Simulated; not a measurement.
# Be_i (9-fold void) (0) in a 120-atom cell of Be3N2 (P6_3/mmc), part 2 of 2

One charge state (0) of a self-interstitial in Be3N2 (P6_3/mmc), run in a cell of 120 host atoms with 1 Be put in.

Plane-wave PAW DFT, PBEsol; relaxation and single points of a defect supercell.

So far: Starting point; Relaxing the atoms, PBEsol.

### Step 2. Relaxing the atoms, PBEsol (continued)

Level of this step: plane-wave PAW DFT, PBEsol; relaxation of all atoms of a defect supercell.

Step by step:

| step | energy less that of the first step (eV) | largest force component (eV/Å) |
| --- | --- | --- |
| 1 | 0.0000 | 4.5242 |
| 2 | -3.3870 | 4.0528 |
| 3 | -5.5704 | 1.6586 |
| 4 | -6.5644 | 0.5628 |
| 5 | -6.7828 | 1.6624 |
| 6 | -7.0622 | 0.4914 |
| 7 | -6.9272 | 0.7693 |
| 8 | -7.2063 | 0.1230 |
| 9 | -7.2057 | 0.1378 |
| 10 | -7.2225 | 0.0511 |
| 11 | -7.2307 | 0.0406 |
| 12 | -7.2248 | 0.3499 |
| 13 | -7.2329 | 0.0263 |
| 14 | -7.2335 | 0.0276 |
| 15 | -7.2336 | 0.0120 |

Relaxation steps 7, 9, 12 were tried and not accepted.

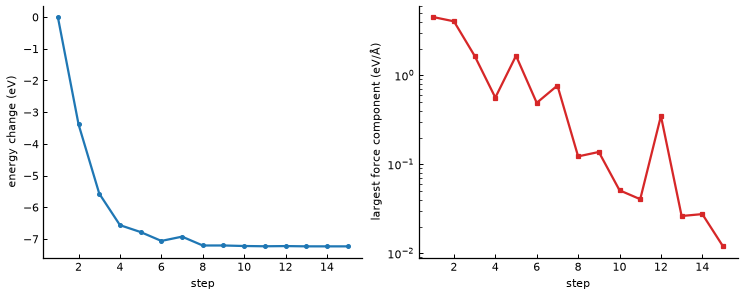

Energy and largest force along the relaxation.

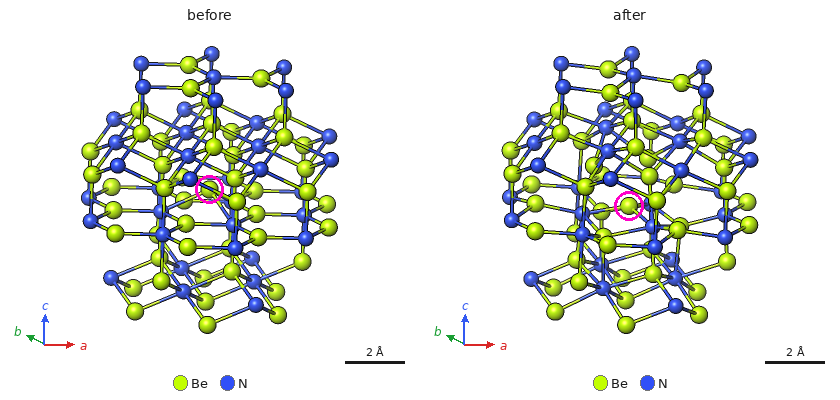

Before and after: the atoms that start within 5 Å of the centre. Be121, which moves most, is ringed if it is among them.

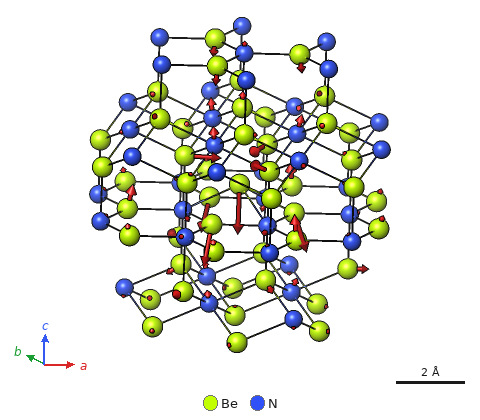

Displacements in the relaxation from the typed sites near the centre, exaggerated; the longest in the cell stands for 0.59 Å.

The atoms that moved most (Å, from the sites as typed, ahead of the random displacement):

```
 atom      dx      dy      dz  length
Be121   0.000  -0.001  -0.591   0.591
Be107   0.129   0.075  -0.440   0.465
 Be76  -0.129   0.075  -0.440   0.464
 Be48   0.000  -0.149  -0.439   0.464
 Be97  -0.330   0.190  -0.016   0.381
 Be39   0.330   0.190  -0.017   0.381
 Be68   0.000  -0.377  -0.018   0.377
 Be78   0.000  -0.046   0.239   0.244
```

The largest force component ends at 0.0120 eV/Å, within the tolerance of 0.02 eV/Å. The energy fell by 7.23 eV, counted from the randomly displaced start.

Neighbours of Be121 at the end:

| atom | distance (Å) |
| --- | --- |
| N118 | 1.628 |
| N60 | 1.629 |
| N89 | 1.630 |
| Be97 | 1.889 |
| Be39 | 1.889 |
| Be68 | 1.891 |
| Be48 | 1.912 |
| Be107 | 1.913 |
| Be76 | 1.913 |

### Step 3. Single point on the relaxed structure

The relaxed structure is kept and the sampling changed to a 2×2×2 shifted mesh. This run also reports how far each state near the gap is spread.

The sampling is now a 2×2×2 shifted mesh.

File q0.point/input.yaml:

```yaml
crystal:
  checkpoint: "../q0.relax.run"
  host: checkpoint
basis:
  ecutwfc: 420
  xc_grid: 2
hamiltonian:
  xc: pbesol
kpoints:
  mp_grid: { grid: [2, 2, 2], shift: [0.5, 0.5, 0.5] }
scf:
  occupations: { method: fermi_dirac, width: 0.01 }
  max_iter: 80
output:
  forces: true
  eigenvalues: true
  charged_corrections:
    epsilon: [4.54, 4.54, 5.47]
    static_epsilon: [11.71, 11.71, 32.82]
    defect_position: [0.5, 0.833333, 0.835757]
  eigenstates: { localisation: true }
  populations: true
  band_densities: [{ bands: [v1, v1] }, { bands: [c1, c1] }]
  write_density: true
  write_potential: true
  volumetric_format: npy
  elf: true
checkpoint:
  read: "../q0.relax.run"
  write: "../q0.point.run"
  compress: false
  write_wavefunctions: false
  write_every: 100000
```

On the command line:

```bash
> dft run input.yaml --threads 4 --pin off --max-ram 7536MiB --backend cpu --events-out ev --progress --plain --runs-dir out
```

Numbers of over 12 decimals in the logs are rounded to 6 here.

The program printed:

```text
[...]
crystal.checkpoint: the structure is that of <dir>, a `relax` run, at its step 15: its result, under pbesol at a charge of 0 e; 121 atoms read, 0 with a starting moment; crystal.structure_sha256 for this input is
[...]
Crystal: 121 atoms, lattice volume = 812.349 Å³
Basis set: ecut = 420 eV, 15933 PW (Γ), exchange–correlation on 144×144×144 points (8 copies of the dense FFT grid, shifted against one another)
Bands: 314, of which v1, the nominal top of the filled ones, is band 193 counted from 1 (192 counted from 0)
Symmetry: 1 space group operations
[...]
k-points: 4 of 8 (time reversal used)
[...]
iter 1 solved again at ethr=8.65e-7 eV; its pass at ethr=3.10e-3 eV (dr2=3.34e-3 eV) is discarded
[...]
SCF iter   6: F=-24892.642037 eV  HF=-24892.642037 eV  |F-HF|=2.03e-9  |Δ(HF+E_count)|=   8.19e-9  Δρ=4.87e-7  dr2=2.79e-9  ethr=1.03e-11  ⟨swp⟩=23.8  Hψ=9608  notcnv=0
SCF 1 converged in 6 iterations: F = -24892.642037 eV  dr2 = 2.79e-9
[...]
SCF converged after 6 iterations
Free energy (F): -24892.642037 eV
[...]
Internal energy: -24892.642037 eV  (E = F + TS)
E sigma→0 (E₀):  -24892.642037 eV
Fermi energy:    10.944015 eV
[...]
--- Forces (eV/Å), atoms counted from 1 ---
  atom   1  Be    -0.00002902     0.05616135     0.02052778
  atom   2  Be    -0.00301518     0.00125141    -0.00594090
  [... 36 atoms left out ...]
  atom  39  Be    -0.06415394    -0.03044397     0.02165845
  [... 8 atoms left out ...]
  atom  48  Be     0.00015652    -0.03280448    -0.00220576
  [... 11 atoms left out ...]
  atom  60  N      0.02436032     0.01528049     0.03655625
  [... 7 atoms left out ...]
  atom  68  Be     0.00026251     0.05602151     0.02794585
  [... 7 atoms left out ...]
  atom  76  Be    -0.01321094     0.00652061    -0.00956834
  [... 12 atoms left out ...]
  atom  89  N     -0.00067068    -0.03348829     0.04751428
  [... 7 atoms left out ...]
  atom  97  Be     0.06653279    -0.03057025     0.01991924
  [... 9 atoms left out ...]
  atom 107  Be     0.01588339     0.00745306    -0.00817458
  [... 10 atoms left out ...]
  atom 118  N     -0.02478951     0.01418025     0.03683725
  [... 2 atoms left out ...]
  atom 121  Be    -0.00513375     0.02435478    -0.04482968
  max |Σ_I F_I| component: 1.49e-5 eV/Å
--- Band table (eV) ---
[...]
[... further k-points left out ...]
--- Löwdin populations: 121 sites ---
  site symbol       q [e]
     0     Be      0.5228
     1     Be      0.5212
  [... 36 atoms left out ...]
    38     Be      0.5835
  [... 8 atoms left out ...]
    47     Be      0.5251
  [... 11 atoms left out ...]
    59      N      6.8247
  [... 7 atoms left out ...]
    67     Be      0.5834
  [... 7 atoms left out ...]
    75     Be      0.5251
  [... 12 atoms left out ...]
    88      N      6.8246
  [... 7 atoms left out ...]
    96     Be      0.5835
  [... 9 atoms left out ...]
   106     Be      0.5251
  [... 10 atoms left out ...]
   117      N      6.8247
  [... 2 atoms left out ...]
   120     Be      0.7130
  spilling = 0.051985 (of n_electrons = 386.000000)
--- Band densities, each state counted as filled ---
  window                                       electrons  max residual (eV)  cut levels
  bands: [v1, v1]                               2.000000            8.2e-10           0
  bands: [c1, c1]                               2.000000             2.7e-5           0
```

Elapsed: 2 min, on 4 threads of Arm Neoverse V1, shared host; peak memory 4.7 GiB; 7.7 min of CPU time.

Under PBEsol at a 2×2×2 shifted mesh the largest force component on this structure is 0.07 eV/Å.

From eigenstates.tsv, first k-point; energies on the run's zero. The participation number counts the atoms that a state is spread over, of 121; bands count from 0.

```csv
spin,band,energy (eV),occupation,participation,largest share on,share
both,187,7.361,2.00,55.4,N58,0.04
both,188,7.443,2.00,54.4,N25,0.05
both,189,7.500,2.00,55.1,N27,0.03
both,190,7.524,2.00,49.8,N115,0.06
both,191,7.793,2.00,54.6,N115,0.04
both,192,9.956,2.00,13.4,Be121,0.17
both,193,12.340,0.00,97.8,Be100,0.02
both,194,12.413,0.00,89.0,Be100,0.02
both,195,12.630,0.00,83.5,Be75,0.03
both,196,12.993,0.00,95.7,Be43,0.02
both,197,13.037,0.00,93.8,Be100,0.02
```

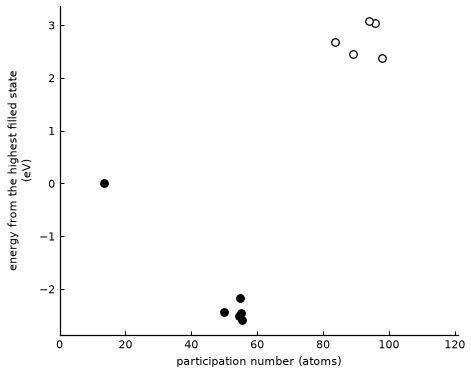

States next to the filling edge at the first k-point: energy against spread. Filled marks are occupied, open marks empty.

Under PBEsol at the first k-point of a 2×2×2 shifted mesh, the highest filled state is spread over 13 of 121 atoms, and the lowest empty one, 2.38 eV above it, is spread over 98 of 121 atoms.

Löwdin populations of the atoms near the centre, and their excess over far atoms of the same element, which can also hold differences between inequivalent host sites (the log counts sites from 0):

```csv
atom,distance from the centre (Å),electrons,excess
Be121,0.59,0.713,0.193
Be39,1.50,0.584,0.064
Be97,1.50,0.584,0.064
Be68,1.50,0.583,0.064
N60,1.84,6.825,-0.001
N89,1.84,6.825,-0.001
N118,1.84,6.825,-0.001
Be76,2.19,0.525,0.005
```

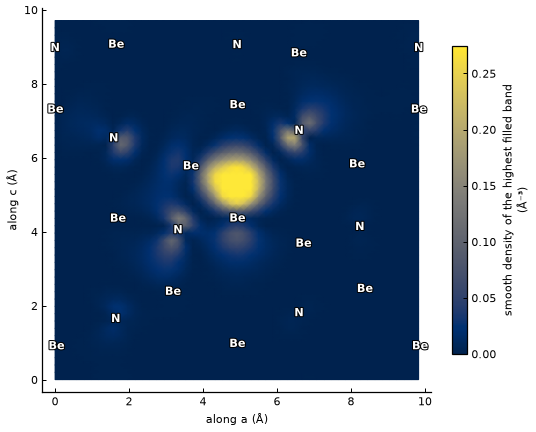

Smooth density of the highest filled band in the ac plane at fractional y = 0.833, through the centre, with atoms of Be and N within 0.45 Å of it.

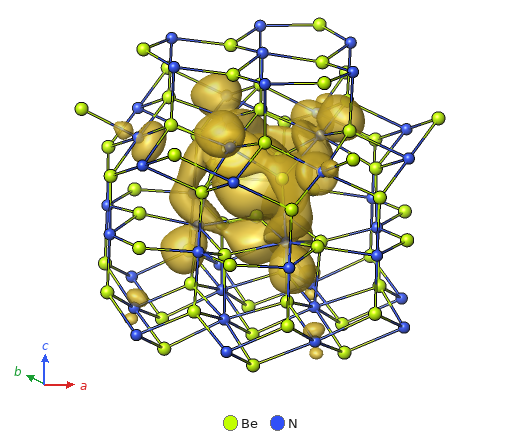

Surface of smooth density of the highest filled band = 0.012 Å⁻³, which holds about 70 % of the integral of its size. Atoms within 5.5 Å of the centre are drawn.

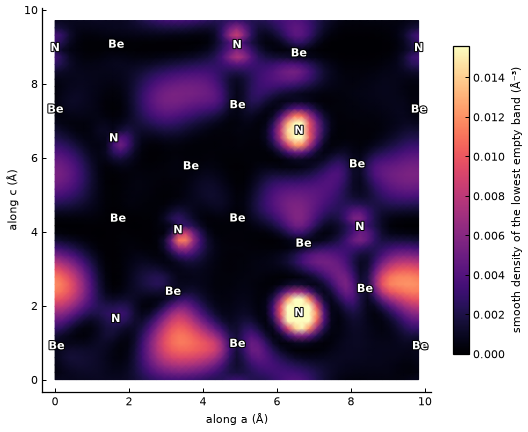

Smooth density of the lowest empty band in the ac plane at fractional y = 0.833, through the centre, with atoms of Be and N within 0.45 Å of it.

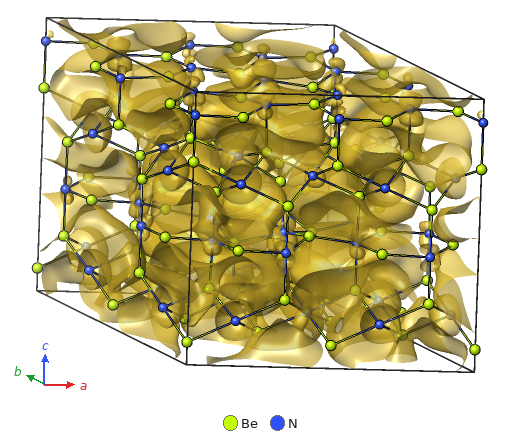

Surface of smooth density of the lowest empty band = 0.0027 Å⁻³, which holds about 70 % of the integral of its size.

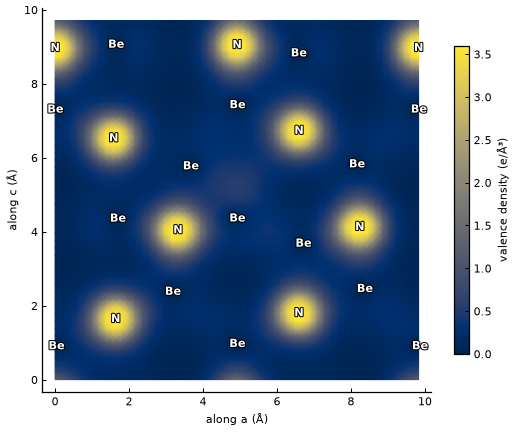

Valence density in the ac plane at fractional y = 0.833, through the centre, with atoms of Be and N within 0.45 Å of it. It is the smooth field of the valence electrons, not physical close to the nuclei.

From the caveats of place-levels on the PBEsol run of this state at a 2×2×2 shifted mesh, each cut to its opening words:

- charge 0: its alignment with the host at atomic sites is doubtful: the mean over the far sites moves by -0.0581 eV from their farther parts to their nearer, more than [...]
- charge 0: the far atoms show a dipole or second moment of the defect's charge, for which the correction takes or leaves out 1.983 eV: further moments aren't read, and [...]
- charge 0: its displacements don't fall off away from the defect: farther atoms stand 0.017 Å off the host's places

### Step 4. Results

| Quantity | Value |
| --- | --- |
| charge | 0 |
| total moment | none, the run has no spin polarisation |
| energy gained in the first finished relaxation of this state as set up | 7.23 eV, from the start as set up |
| largest displacement from the places given at the start | 0.59 Å |
| neighbours of Be121 | N 1.63, N 1.63, N 1.63, Be 1.89, Be 1.89, Be 1.89, Be 1.91, Be 1.91, Be 1.91 Å |
| highest filled state at the first k-point | spread over 13 of 121 atoms |
| lowest empty state at the first k-point | 2.38 eV above it, spread over 98 of 121 atoms |

In words: At charge 0 the cell relaxes by 7.23 eV from its start (a figure that depends in part on that start) in its first finished relaxation; after the last one (PBEsol) atoms stand up to 0.59 Å from the places given at the start; at the first k-point the highest filled state is spread over 13 of 121 atoms and the lowest empty one lies 2.38 eV above it. place-levels (PBEsol) holds charge 0 at 0 μB, and puts (+1/0) at 3.37 eV (no change of the lowest state) and (0/−1) at 3.25 eV (with band filling) (no change of the lowest state) above the valence top, with a gap of 3.25 eV. The energy fell by 7.234 eV from the randomly displaced start; against the sites as typed, Be121 ends farthest off, by 0.59 Å. Keep in mind: PBEsol makes the gap too small and tends to spread out bound carriers.

[Logs are printed without paths, hosts, clocks, repeated set-up lines and the standing remarks that a program may print on its own settings, such as how far it seeks lower states.]

[Hosts, paths, dates, database ids (printed as entryN), source tags and the programs' standing remarks are cut or masked in the printed files.]

[A defect's name tells the site on which it was built; relaxed atoms can leave that site.]

[For some hosts the program warned that the k-mesh of the response run may be too coarse for force constants and the static dielectric constant; such warnings are not shown here.]
